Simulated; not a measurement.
**LuAs: the cell at several levels of theory**

How does the equilibrium cell of LuAs built on the database structure prototype depend on the functional? It is relaxed with PBE and r2SCAN.

Program: an electronic-structure code. PAW datasets, plane waves, zero pressure. No spin polarisation and no zero-point or thermal motion.

3 further runs of the same task are left out: 3 set aside as unsound or not needed.

### 1 The structure to begin with

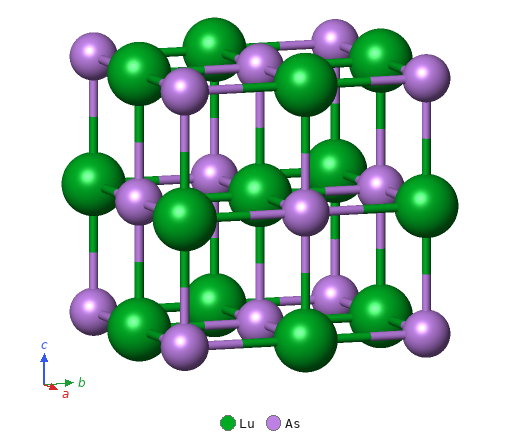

View slightly off an axis; lutetium green, arsenic purple. The conventional cell is drawn.

Structure file:

```cif
data_structure
_symmetry_space_group_name_H-M 'Fm-3m'
_symmetry_Int_Tables_number 225
_cell_length_a 5.6764
_cell_length_b 5.6764
_cell_length_c 5.6764
_cell_angle_alpha 90.000
_cell_angle_beta 90.000
_cell_angle_gamma 90.000
_cell_volume 182.90
loop_
_atom_site_label
_atom_site_type_symbol
_atom_site_symmetry_multiplicity
_atom_site_Wyckoff_symbol
_atom_site_fract_x
_atom_site_fract_y
_atom_site_fract_z
_atom_site_occupancy
Lu1 Lu 4 b 0.50000 0.00000 0.00000 1
As1 As 4 a 0.00000 0.00000 0.00000 1
```

### 2 Relaxing with PBE

Input file input.yaml:

```yaml
crystal:
  lattice:
    - [0.0, 2.838190747, 2.838190747]
    - [2.838190747, 0.0, 2.838190747]
    - [2.838190747, 2.838190747, 0.0]
  atoms:
    - { symbol: Lu, position: [0.5, 0.5, 0.5] }
    - { symbol: As, position: [0.0, 0.0, 0.0] }
kpoints:
  mp_grid: { grid: [8, 8, 8] }
hamiltonian:
  xc: pbe
scf:
  occupations: { method: fermi_dirac, width: 0.02 }
relax:
  f_tol: 0.005
  cell: {}
```

Started as:

```
> dft run input.yaml --threads 2 --pin off --max-ram 4608MiB --backend cpu --events-out ev --progress --plain --runs-dir out
```

Log (excerpt; [...] marks lines left out):

```text
Warning: RAYON_NUM_THREADS=2 ignored (pool sized by the plan → 2); use --threads N
[...]
Pseudopotentials: kind: paw
Pseudopotential: Lu, paw, valence charge 25, recommended cutoff 420 eV (normal), Lu.paw
Pseudopotential: As, paw, valence charge 15, recommended cutoff 420 eV (normal), As.paw
Functional definition: PBE
[...]
Crystal: 2 atoms, lattice volume = 45.725 Å³
Basis set: ecut = 420 eV, 893 PW (Γ), exchange–correlation on 54×54×54 points (8 copies of the dense FFT grid, shifted against one another)
Bands: 24, of which v1, the nominal top of the filled ones, is band 20 counted from 1 (19 counted from 0)
Symmetry: 48 space group operations
Space group: Fm-3m (ITA 225), of the structure as read, at distance tolerance 3.6e-5 Å
k-points: 29 of 512
[...]
SCF iter   1: F=—  HF=-19591.432752 eV  |F-HF|=—  |Δ(HF+E_count)|=         —  Δρ=8.27e-4  dr2=4.56e-4  ethr=1.77e-3  ⟨swp⟩=5.0  Hψ=3363  notcnv=0
[...]
relax step   1: F+E_penalty+E_count = -19591.43091609 eV  Δ(F+E_penalty+E_count) = +0.000e0 eV  max|allowed force component| = 7.050e-29 eV/Å  Δτ_max = 0.0000 Å  P = +0.857 GPa  Ω = 45.725 Å³  (6 SCF iters, dr2 threshold 1.00e-7 eV, accepted)
[...]
relax step   3: F+E_penalty+E_count = -19591.43206990 eV  Δ(F+E_penalty+E_count) = -1.154e-3 eV  max|allowed force component| = 3.195e-29 eV/Å  Δτ_max = 0.0000 Å  P = -0.015 GPa  Ω = 46.216 Å³  energy of the carried Pulay correction = -1.240e-4 eV  (8 SCF iters, accepted)
[...]
relax step   4: F+E_penalty+E_count = -19591.43221251 eV  Δ(F+E_penalty+E_count) = -1.426e-4 eV  max|allowed force component| = 2.090e-29 eV/Å  Δτ_max = 0.0000 Å  P = -0.013 GPa  Ω = 46.216 Å³  stress off target by 1.30e-2 GPa  SCF on the basis re-selected at this cell (its energy is not [...]
SCF converged after 6 iterations
Free energy (F): -19591.432213 eV
[...]
E sigma→0 (E₀):  -19591.431877 eV
Entropy (-TS):   -0.000671 eV (-0.336 meV/atom)
Fermi energy:    13.234261 eV
[...]
--- Forces (eV/Å), atoms counted from 1 ---
  atom   1  Lu     0.00000000    -0.00000000     0.00000000
  atom   2  As    -0.00000000     0.00000000     0.00000000
[...]
--- Stress (GPa, compression-positive) ---
       -0.012954      -0.000000      -0.000000
       -0.000000      -0.012954      -0.000000
       -0.000000      -0.000000      -0.012954
  P = ⅓ Tr σ = -0.0130 GPa (-0.130 kbar)
--- Relaxed structure (3 steps of the walk, 2 accepted, 1 SCFs on fresh bases) ---
  F+E_penalty+E_count = -19591.43221251 eV   max|allowed force component| = 2.090e-29 eV/Å   (the final SCF, on the basis selected at the relaxed cell)
  cell:  # Å, volume = 46.2158 Å³
    - [-3.980759400699686e-35, 2.848307246853007, 2.848307246853007]
    - [2.848307246853007, -4.076297626316472e-34, 2.848307246853007]
    - [2.848307246853007, 2.848307246853007, 5.206833296115182e-34]
  atoms:
    - { symbol: Lu, position: [0.5, 0.5, 0.5] }
    - { symbol: As, position: [6.6859201498195015e-47, -6.6859201498195015e-47, -1.0800332549708424e-46] }
```

Run time: 4.8 s. Hardware: 2 threads of Arm Neoverse V1, shared host; peak memory 0.35 GiB.

The steps:

```
step  energy change (meV/atom)  largest force (eV/Å)  pressure (GPa)  volume (Å³/atom)
   1                       0.0                0.0000            0.86            22.863
  2*                       0.3                0.0000           -0.93            23.381
   3                      -0.6                0.0000           -0.01            23.108
   4                      -0.6                0.0000           -0.01            23.108
```

A star marks a trial step that the optimiser took back.

Step 4 solves the same cell on a plane-wave basis chosen anew, so the energy can jump there without a move.

The table lists every geometry solved, with passes on a fresh basis, whose energies don't compare exactly with the rows above.

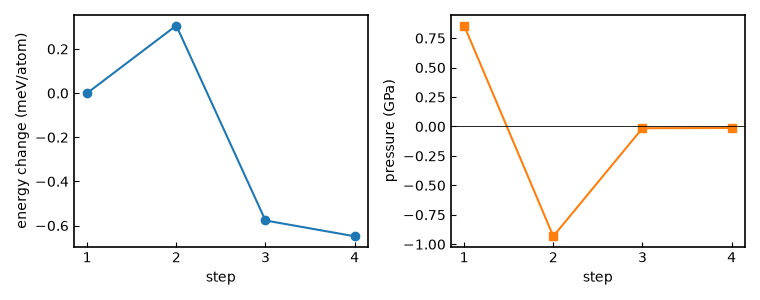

Energy and pressure along the relaxation.

|  | before | after | change |
| --- | --- | --- | --- |
| a (Å) | 5.676 | 5.697 | +0.36 % |
| volume (Å³/atom) | 22.863 | 23.108 | +1.07 % |
| shortest distance (Å) | 2.838 | 2.848 | +0.36 % |
| space group | Fm-3m | Fm-3m | same |

[end of part 1 of 2]
